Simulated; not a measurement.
# CaI2 (P-3m1): the host for defect calculations

Before any defect goes in: CaI2 (P-3m1) at rest, and how it screens a charge.

Method: plane-wave PAW DFT, PBEsol; relaxation of the host's cell and atoms; PAW set soft_1, in the first sound run; inputs show where later runs differ.

### Step 1. The starting structure

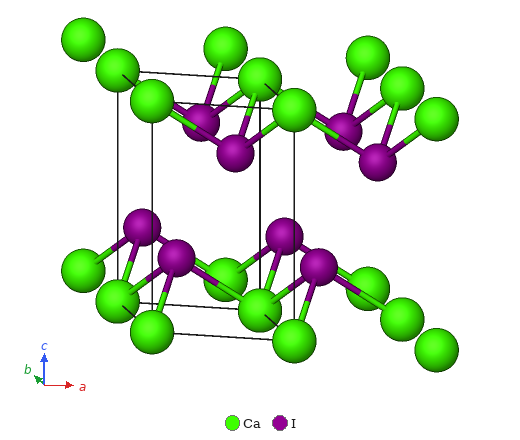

The starting structure, seen slightly off an axis (calcium green, iodine purple). 2×2×1 cells are drawn. Bonds to atoms that aren't drawn are left out. Some periodic images of atoms are drawn too.

### Step 2. Host cell relaxation

Lattice and positions are set free, within the symmetry that the program keeps.

The input, cell/input.yaml:

```yaml
crystal:
  lattice:
    - [4.5289655, 0.0, 0.0]
    - [-2.2644828, 3.9221992, 0.0]
    - [0.0, 0.0, 7.20983]
  atoms:
    - { symbol: Ca, position: [0.0, 0.0, 0.0] }
    - { symbol: I, position: [0.33333333, 0.66666667, 0.24430237] }
    - { symbol: I, position: [0.66666667, 0.33333333, 0.75569763] }
basis:
  ecutwfc: 420
  xc_grid: 2
hamiltonian:
  xc: pbesol
  pseudopotentials: { kind: paw, paw: { folder: soft_1 }, xc_functional: pbe }
kpoints:
  mp_grid: { grid: [7, 7, 4] }
scf:
  occupations: { method: fixed }
  max_iter: 100
relax:
  f_tol: 0.005
  max_steps: 60
  cell: {}
output:
  forces: true
  stress: true
checkpoint:
  write: "../cell.run"
  compress: false
  write_wavefunctions: false
  write_every: 100000
```

Run with:

```
> dft run input.yaml --threads 6 --pin off --max-ram 65945MiB --backend cpu --events-out ev --progress --plain --runs-dir out
```

Numbers of over 12 decimals in the logs are rounded to 6 here.

The program printed:

```text
[... repeated set-up lines and file paths are left out, and long positions are rounded to six places ...]
Engine: dft, x86_64-unknown-linux-gnu
Pseudopotentials: kind: paw
Pseudopotential: Ca, paw, valence charge 10, recommended cutoff 420 eV (normal), soft_1/Ca.paw
Pseudopotential: I, paw, valence charge 17, recommended cutoff 420 eV (normal), soft_1/I.paw
Functional definition: PBEsol
  exchange = pbesol_x
  correlation = pbesol_c
Crystal: 3 atoms, lattice volume = 128.072 Å³
Basis set: ecut = 420 eV, 2503 PW (Γ), exchange–correlation on 64×64×100 points (8 copies of the dense FFT grid, shifted against one another)
Bands: 27, of which v1, the nominal top of the filled ones, is band 22 counted from 1 (21 counted from 0)
Symmetry: 12 space group operations
Space group: P-3m1 (ITA 164), of the structure as read, at distance tolerance 5.0e-5 Å
k-points: 28 of 196
Non-local potential: Ca, projectors of the file, l = 0: 3, l = 1: 2, l = 2: 2
Non-local potential: I, projectors of the file, l = 0: 2, l = 1: 2, l = 2: 2, l = 3: 1
PAW form: soft (Blöchl's): semilocal exchange-correlation on the pseudo side does not see the compensation charge
PAW frozen core: Ca, regenerated for the run's functional, and the local potential with it (the file was generated under x = pbe(κ = 0.804, μ = 0.219515), c = pbe(β = 0.066725))
PAW frozen core: I, regenerated for the run's functional, and the local potential with it (the file was generated under x = pbe(κ = 0.804, μ = 0.219515), c = pbe(β = 0.066725))
PAW one-centre angular grid: Ca, 110 points (default); XC on 64 Gauss nodes
PAW one-centre angular grid: I, 590 points (default); XC on 64 Gauss nodes
Initial density: superposition of atomic densities (chi_scale 0.1, normalization cell, long waves kept (reshape's long-wave potential 0.12 eV rms))
Initial wavefunctions: pseudopotential atomic-orbital guess
Functional: x = pbesol(κ = 0.804, μ = 0.123457), c = pbesol(β = 0.046)
SCF iter   1: F=—  HF=-16667.769440 eV  |F-HF|=—  |Δ(HF+E_count)|=         —  Δρ=7.41e-2  dr2=2.52e1  ethr=3.10e-3  ⟨swp⟩=7.3  Hψ=3388  notcnv=0  defer=67
preconditioner: auto → Resta (q_TF=auto, 2.283 Å⁻¹)  ε∞=6.1  [insulator: Δε(μ)=0.481 eV  Ē_g=5.796 eV  n_scr=22 (ndim 8)  ℏωp=13.1 eV  f_vac=0.108  ε∞_Penn≈6.1]
SCF iter   2: F=—  HF=-16663.426330 eV  |F-HF|=—  |Δ(HF+E_count)|=    4.34e0  Δρ=1.15e-2  dr2=4.81e-1  ethr=3.10e-3  ⟨swp⟩=7.3  Hψ=2536  notcnv=0  defer=67
SCF iter   3: F=—  HF=-16663.381972 eV  |F-HF|=—  |Δ(HF+E_count)|=   4.44e-2  Δρ=6.76e-3  dr2=1.55e-1  ethr=1.09e-3  ⟨swp⟩=2.6  Hψ=1087  notcnv=0  defer=42
automatic band count: iteration 3 solves 26 bands in place of 27: the levels show a gap, and the empty bands left out lie too high to hold charge; the band table lists the bands solved (type scf.n_extra_bands for more)
SCF iter   4: F=—  HF=-16663.368673 eV  |F-HF|=—  |Δ(HF+E_count)|=   1.33e-2  Δρ=1.84e-3  dr2=9.99e-3  ethr=3.53e-4  ⟨swp⟩=4.1  Hψ=1183  notcnv=0  defer=52
SCF iter   5: F=—  HF=-16663.370823 eV  |F-HF|=—  |Δ(HF+E_count)|=   2.15e-3  Δρ=5.51e-4  dr2=1.02e-3  ethr=2.27e-5  ⟨swp⟩=2.9  Hψ=1066  notcnv=0  defer=55
SCF iter   6: F=—  HF=-16663.372136 eV  |F-HF|=—  |Δ(HF+E_count)|=   1.31e-3  Δρ=2.05e-4  dr2=1.13e-4  ethr=2.31e-6  ⟨swp⟩=3.1  Hψ=1096  notcnv=0  defer=52
SCF iter   7: F=—  HF=-16663.372396 eV  |F-HF|=—  |Δ(HF+E_count)|=   2.60e-4  Δρ=7.44e-5  dr2=1.97e-5  ethr=2.57e-7  ⟨swp⟩=3.1  Hψ=1519  notcnv=0  defer=51
SCF iter   8: F=—  HF=-16663.372420 eV  |F-HF|=—  |Δ(HF+E_count)|=   2.47e-5  Δρ=3.02e-5  dr2=2.75e-6  ethr=4.48e-8  ⟨swp⟩=2.0  Hψ=1345  notcnv=0  defer=49
SCF iter   9: F=—  HF=-16663.372428 eV  |F-HF|=—  |Δ(HF+E_count)|=   8.12e-6  Δρ=8.05e-6  dr2=1.88e-7  ethr=6.25e-9  ⟨swp⟩=2.3  Hψ=970  notcnv=0  defer=50
SCF iter  10: F=-16663.372429 eV  HF=-16663.372429 eV  |F-HF|=4.10e-8  |Δ(HF+E_count)|=   4.92e-7  Δρ=3.09e-6  dr2=2.05e-8  ethr=2.27e-10  ⟨swp⟩=5.3  Hψ=2580  notcnv=0
SCF 1 converged in 10 iterations: F = -16663.372429 eV  dr2 = 2.05e-8
  greatest PAW one-centre occupation: 0.999 electrons in one spin orbital (limit 2), on the I atom at site 2 (counted from 0), in its partial waves of l = 2
relax step   1: F+E_penalty+E_count = -16663.37242894 eV  Δ(F+E_penalty+E_count) = +0.000e0 eV  max|allowed force component| = 1.444e-1 eV/Å  Δτ_max = 0.0000 Å  P = -0.952 GPa  Ω = 128.072 Å³  (10 SCF iters, dr2 threshold 1.00e-7 eV, accepted)
[... the SCF cycles and remarks between the steps are left out from here to the last step ...]
relax step   2: F+E_penalty+E_count = -16663.38829521 eV  Δ(F+E_penalty+E_count) = -1.587e-2 eV  max|allowed force component| = 3.041e-3 eV/Å  Δτ_max = 0.0128 Å  P = -0.257 GPa  Ω = 124.729 Å³  energy of the carried Pulay correction = +2.104e-4 eV  (6 SCF iters, dr2 threshold 3.00e-7 eV, accepted)
relax step   3: F+E_penalty+E_count = -16663.39165921 eV  Δ(F+E_penalty+E_count) = -3.364e-3 eV  max|allowed force component| = 2.048e-3 eV/Å  Δτ_max = 0.0331 Å  P = +0.017 GPa  Ω = 121.231 Å³  energy of the carried Pulay correction = +4.377e-4 eV  (6 SCF iters, dr2 threshold 2.79e-7 eV, accepted)
Basis set: ecut = 420 eV, 2345 PW (Γ), exchange–correlation on 60×60×96 points (8 copies of the dense FFT grid, shifted against one another)
Initial wavefunctions: pseudopotential atomic-orbital guess (no wavefunctions were taken with the density)
iter 1 solved again at ethr=3.60e-7 eV; its pass at ethr=3.10e-3 eV (dr2=1.58e-4 eV) is discarded
SCF iter   1: F=—  HF=-16663.391200 eV  |F-HF|=—  |Δ(HF+E_count)|=         —  Δρ=4.08e-5  dr2=4.44e-7  ethr=3.60e-7  ⟨swp⟩=4.3  Hψ=5476  notcnv=0  defer=83
SCF iter   2: F=—  HF=-16663.391189 eV  |F-HF|=—  |Δ(HF+E_count)|=   1.07e-5  Δρ=1.96e-5  dr2=9.01e-8  ethr=1.01e-9  ⟨swp⟩=2.3  Hψ=1381  notcnv=0  defer=83
SCF iter   3: F=—  HF=-16663.391189 eV  |F-HF|=—  |Δ(HF+E_count)|=   1.97e-7  Δρ=3.13e-6  dr2=4.05e-9  ethr=2.05e-10  ⟨swp⟩=2.0  Hψ=1344  notcnv=0  defer=82
SCF iter   4: F=—  HF=-16663.391189 eV  |F-HF|=—  |Δ(HF+E_count)|=   1.55e-8  Δρ=4.62e-7  dr2=5.20e-10  ethr=9.20e-12  ⟨swp⟩=2.0  Hψ=952  notcnv=0  defer=83
SCF iter   5: F=—  HF=-16663.391189 eV  |F-HF|=—  |Δ(HF+E_count)|=   1.32e-9  Δρ=1.87e-7  dr2=1.22e-10  ethr=1.18e-12  ⟨swp⟩=2.0  Hψ=1012  notcnv=0  defer=83
SCF iter   6: F=-16663.391189 eV  HF=-16663.391189 eV  |F-HF|=7.28e-12  |Δ(HF+E_count)|=  3.97e-10  Δρ=7.22e-8  dr2=7.89e-12  ethr=1.00e-12  ⟨swp⟩=7.5  Hψ=3423  notcnv=0
SCF 4 converged in 6 iterations: F = -16663.391189 eV  dr2 = 7.89e-12
relax step   4: F+E_penalty+E_count = -16663.39118935 eV  Δ(F+E_penalty+E_count) = +4.699e-4 eV  max|allowed force component| = 2.045e-3 eV/Å  Δτ_max = 0.0000 Å  P = +0.018 GPa  Ω = 121.231 Å³  stress off target by 4.50e-2 GPa  SCF on the basis re-selected at this cell (its energy is not comparable with the rows above)  (6 SCF iters)
basis re-selected at this cell: Δ(F+E_penalty+E_count) = +4.699e-4 eV, ΔP = +0.001 GPa vs the last step (what re-selecting the basis moved, of the pressure what is left beyond the Pulay correction that the steps carried, after the strain that the cell walked [...]
SCF converged after 6 iterations
Free energy (F): -16663.391189 eV
Harris-Foulkes:  -16663.391189 eV  (|F-HF|=7.28e-12)
Internal energy: -16663.391189 eV  (E = F + TS)
E sigma→0 (E₀):  -16663.391189 eV
Fermi energy:    4.037068 eV
--- Per-component energies (eV) ---
  E_band       = -951.377029
  E_kinetic    = 572.957593
  E_local      = -5517.944983  (includes V_loc(G=0)·N_el)
  E_nonlocal   = 328.068490
  E_hartree    = 2389.641498
  E_xc         = -340.974146
  E_vxc        = -379.790890  (∫ρ·V_xc dr)
  E_paw        = -10253.269134  (= ΣΔE_a)
  E_vpaw       = -733.945251  (= ΣTr[D̂ρ^β])
  E_aug_tail   = -0.004998  (compensation charges beyond the density's cutoff)
  E_ewald      = -3842.808575
  E_core_change = 0.943066  (= ΣΔE_core)
  E_smearing   = -0.000000  (= −TS)
  E_closure    = 0.000000  (closes the sum)
  Σ components = -16663.391189   (vs F -16663.391189, Δ=0.00e0)
--- Forces (eV/Å), atoms counted from 1 ---
  atom   1  Ca     0.00000000     0.00000000     0.00000000
  atom   2  I     -0.00000000    -0.00000000     0.00204483
  atom   3  I      0.00000000     0.00000000    -0.00204483
  max |Σ_I F_I| component: 2.31e-18 eV/Å
--- Stress (GPa, compression-positive) ---
        0.044985       0.000000      -0.000000
        0.000000       0.044985       0.000000
       -0.000000       0.000000      -0.035635
  P = ⅓ Tr σ = 0.0181 GPa (0.181 kbar)
--- Relaxed structure (3 steps of the walk, 3 accepted, 1 SCFs on fresh bases) ---
  F+E_penalty+E_count = -16663.39118935 eV   max|allowed force component| = 2.045e-3 eV/Å   (the final SCF, on the basis selected at the relaxed cell)
  cell:  # Å, volume = 121.2307 Å³
    - [4.426510, 2.8214463003570465e-8, -9.20614494337494e-18]
    - [-2.213255, 3.833470, 0]
    - [-1.4655607234941854e-17, -8.461418969060031e-18, 7.144292]
  atoms:
    - { symbol: Ca, position: [0, 0, -3.208070973428975e-19] }
    - { symbol: I, position: [0.333333, 0.666667, 0.247120] }
    - { symbol: I, position: [0.666667, 0.333333, 0.752880] }
```

Run time: 3.4 s. Hardware: 6 threads of AMD EPYC 7R13 (Zen 3), shared host; peak memory 0.52 GiB.

Step by step:

| step | energy less that of the first step (eV) | largest force component (eV/Å) | pressure (GPa) | volume (Å³) |
| --- | --- | --- | --- | --- |
| 1 | 0.0000 | 0.1444 | -0.95 | 128.07 |
| 2 | -0.0159 | 0.0030 | -0.26 | 124.73 |
| 3 | -0.0192 | 0.0020 | 0.02 | 121.23 |
| 4* | -0.0188 | 0.0020 | 0.02 | 121.23 |

Relaxation steps marked * repeat the geometry before them on a plane-wave basis chosen anew for their cell, so energy and pressure can jump there.

The run keeps the 12 symmetry operations that it works with, so distortions that break them were not tested.

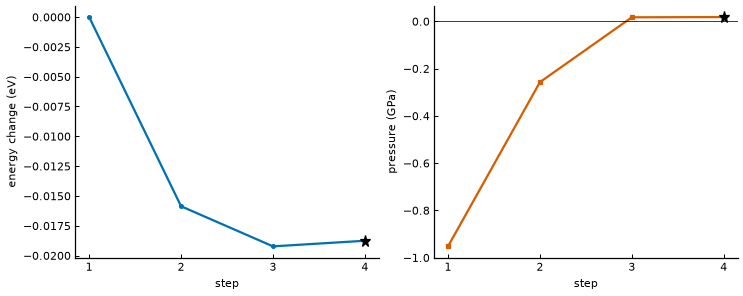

Energy and pressure along the relaxation. Stars mark steps on a basis chosen anew.

| conventional cell, symmetrised | before | after | change |
| --- | --- | --- | --- |
| a (Å) | 4.529 | 4.427 | -2.3 % |
| b (Å) | 4.529 | 4.427 | -2.3 % |
| c (Å) | 7.210 | 7.144 | -0.9 % |
| volume (Å³/atom) | 42.69 | 40.41 | -5.3 % |

The atoms that moved most (Å, as changes of fractional coordinates times the final cell):

| atom | dx | dy | dz | length |
| --- | --- | --- | --- | --- |
| I2 | 0.000 | 0.000 | 0.020 | 0.020 |
| I3 | 0.000 | 0.000 | -0.020 | 0.020 |

The relaxed structure:

```xyz
3
Lattice="4.4265 0.0000 0.0000 -2.2133 3.8335 0.0000 0.0000 0.0000 7.1443" Properties=species:S:1:pos:R:3 pbc="T T T"
Ca    0.0000    0.0000    0.0000
I     0.0000    2.5556    1.7655
I     2.2133    1.2778    5.3788
```

Numbers from this step:

```
pressure : 0.01811 GPa
```

The relaxation ends with a largest force component of 0.0020 eV/Å and a pressure of 0.02 GPa.

### Step 3. Dielectric tensors of the host

The response to a uniform electric field gives the electronic dielectric tensor.

This step: plane-wave PAW DFPT, PBEsol; dielectric tensors, Born charges and zone-centre modes of the host; PAW set soft_1.

The input, eps/input.yaml:

```yaml
crystal:
  lattice:
    - [4.4265097167, 2.82e-08, 0.0]
    - [-2.2132548828, 3.8334698506, 0.0]
    - [0.0, 0.0, 7.1442921701]
  atoms:
    - { symbol: Ca, position: [0.0, 0.0, 0.0] }
    - { symbol: I, position: [0.3333333333, 0.6666666667, 0.2471198704] }
    - { symbol: I, position: [0.6666666667, 0.3333333333, 0.7528801296] }
basis:
  ecutwfc: 420
hamiltonian:
  xc: pbesol
  pseudopotentials: { kind: paw, paw: { folder: soft_1 }, xc_functional: pbe }
kpoints:
  mp_grid: { grid: [6, 6, 4] }
scf:
  occupations: { method: fixed }
  max_iter: 100
phonons:
  method: dfpt
  dielectric: true
  rigid_motions: translations
```

The program printed:

```text
[...]
Crystal: 3 atoms, lattice volume = 121.231 Å³
Basis set: ecut = 420 eV, 2345 PW (Γ), exchange–correlation on 60×60×96 points (8 copies of the dense FFT grid, shifted against one another)
Bands: 27, of which v1, the nominal top of the filled ones, is band 22 counted from 1 (21 counted from 0)
Symmetry: 12 space group operations
k-points: 47 of 144 (irreducible under 2 space group operations, time reversal used)
[...]
SCF iter   1: F=—  HF=-16668.160633 eV  |F-HF|=—  |Δ(HF+E_count)|=         —  Δρ=7.85e-2  dr2=2.76e1  ethr=3.10e-3  ⟨swp⟩=7.4  Hψ=5632  notcnv=0  defer=117
[...]
SCF iter  13: F=-16663.391001 eV  HF=-16663.391001 eV  |F-HF|=1.46e-11  |Δ(HF+E_count)|=  1.64e-10  Δρ=6.86e-8  dr2=6.69e-12  ethr=1.00e-12  ⟨swp⟩=18.6  Hψ=10083  notcnv=0
SCF 1 converged in 13 iterations: F = -16663.391001 eV  dr2 = 6.69e-12
[...]
DFPT response loops at Γ: preconditioner auto → Resta (q_TF=auto, 2.304 Å⁻¹)  ε∞=4.1 (no band partly filled); β = 1.00, the filter's whole step (`scf.mixing.beta` (0.50) is not read by the response loops at its default; [...]
── the response to a field inside a basis, on 6×6×4 k-points: an SCF that follows is theirs, and a resumed run solves both again ──
Bands: 23, of which v1, the nominal top of the filled ones, is band 22 counted from 1 (21 counted from 0)
k-points: 42 of 144 (irreducible under 4 space group operations)
[...]
Eigensolver: Dense (42 Hₖ)
SCF iter   1: F=—  HF=-16663.369676 eV  |F-HF|=—  |Δ(HF+E_count)|=         —  Δρ=1.04e-4  dr2=3.00e-6  ethr=1.00e-1
[...]
SCF iter   3: F=-16663.369689 eV  HF=-16663.369689 eV  |F-HF|=4.34e-8  |Δ(HF+E_count)|=   3.56e-6  Δρ=4.06e-6  dr2=3.31e-8  ethr=2.48e-9
SCF 1 converged in 3 iterations: F = -16663.369689 eV  dr2 = 3.31e-8
[...]
SCF converged after 13 iterations
Free energy (F): -16663.391001 eV
[...]
Internal energy: -16663.391001 eV  (E = F + TS)
E sigma→0 (E₀):  -16663.391001 eV
Fermi energy:    4.037176 eV
[...]
--- Band table (eV; the first three rows and the last of 47) ---
[...]
[... further k-points left out ...]
--- Phonons (Γ-DFPT): 4 representative perturbations + reference, on 47 of 144 k-points (Σ response iterations 14) ---
  k mesh reduced under 2 symmetry operations, with k and −k counted as one. Each operation leaves every solved perturbation unchanged. A smaller set is not considered because the run solves the response to a homogeneous field
  ASR residual: 3.885e-5 → 0.000e0 eV/Å²; symmetrization residual: 9.520e-6 eV/Å²
  ASR residual per site (eV/Å²): 3.88e-5 1.64e-5 1.64e-5
  Γ frequencies (cm⁻¹): 0.00 0.00 0.00 68.46 68.46 90.00 156.95 156.95 208.51
  ε∞ (high-frequency dielectric tensor):
        3.920082     0.000000     0.000000
        0.000000     3.920082    -0.000000
        0.000000    -0.000000     3.492132
  ε⁰ (static dielectric tensor: ions relaxed, cell fixed):
        6.751720     0.000000     0.000000
        0.000000     6.751720    -0.000000
        0.000000    -0.000000     4.078793
  ε⁰ − ε∞ (ionic part):
        2.831638     0.000000     0.000000
        0.000000     2.831638    -0.000000
        0.000000    -0.000000     0.586662
  softest optical mode at Γ: 68.46 cm⁻¹; the repairs (sum rule, projections) moved no ω² at Γ by more than (0.92 cm⁻¹)²
  Born effective charges Z* (e; rows j = field, columns β = displacement):
    site 0:
         2.43890   -0.00000    0.00000
        -0.00000    2.43890   -0.00000
         0.00000   -0.00000    1.47479
    site 1:
        -1.21945    0.00000   -0.00000
         0.00000   -1.21945    0.00000
        -0.00000    0.00000   -0.73740
    site 2:
        -1.21945    0.00000   -0.00000
         0.00000   -1.21945    0.00000
        -0.00000    0.00000   -0.73740
  Z* charge neutrality: 4.159e-3 e pre-enforcement
  solved inside a basis spanned on kpoints, on 6×6×4 k-points, its susceptibility summed on 10×10×6: ε∞ is read to err by 1.1e-2, Z* by 2.0e-2 e (field_mesh: kpoints solves on kpoints); Z* is corrected for what the basis lacks
  optical modes at Γ without the LO–TO term, one row a degenerate level:
      ω (cm⁻¹)  modes    IR ((D/Å)²/amu)
         68.46      2             0.0000
         90.00      1             0.0000
        156.95      2             7.9296
        208.51      1             1.4497
  optical modes at Γ + LO–TO along q̂ = [1.0000, 0.0000, 0.0000]:
      ω (cm⁻¹)  modes    IR ((D/Å)²/amu)
         68.46      2             0.0000
         90.00      1             0.0000
        156.95      1             3.9648
        205.98      1             3.9648
        208.51      1             1.4497
  optical modes at Γ + LO–TO along q̂ = [0.0000, 1.0000, 0.0000]:
      ω (cm⁻¹)  modes    IR ((D/Å)²/amu)
         68.46      2             0.0000
         90.00      1             0.0000
        156.95      1             3.9648
        205.98      1             3.9648
        208.51      1             1.4497
  optical modes at Γ + LO–TO along q̂ = [0.0000, 0.0000, 1.0000]:
      ω (cm⁻¹)  modes    IR ((D/Å)²/amu)
         68.46      2             0.0000
         90.00      1             0.0000
        156.95      2             7.9296
        225.34      1             1.4497
```

Elapsed: 31 s, on 6 threads; peak memory 0.98 GiB.

Electronic dielectric tensor:

```
3.92 0.00 0.00
0.00 3.92 0.00
0.00 0.00 3.49
```

Static dielectric tensor:

```
6.75 0.00 0.00
0.00 6.75 0.00
0.00 0.00 4.08
```

The principal values of the electronic dielectric tensor are 3.49, 3.92 and 3.92. The principal values of the static dielectric tensor are 4.08, 6.75 and 6.75.

(Part 1 of 4 ends here.)

[Logs are printed without paths, hosts, clocks, repeated set-up lines and the standing remarks that a program may print on its own settings, such as how far it seeks lower states.]

[Hosts, paths, dates, database ids (printed as entryN), source tags and the programs' standing remarks are cut or masked in the printed files.]

[Runs of the host that timed out are not shown.]

[For some hosts the program warned that the k-mesh of the response run may be too coarse for force constants and the static dielectric constant; such warnings are not always shown.]
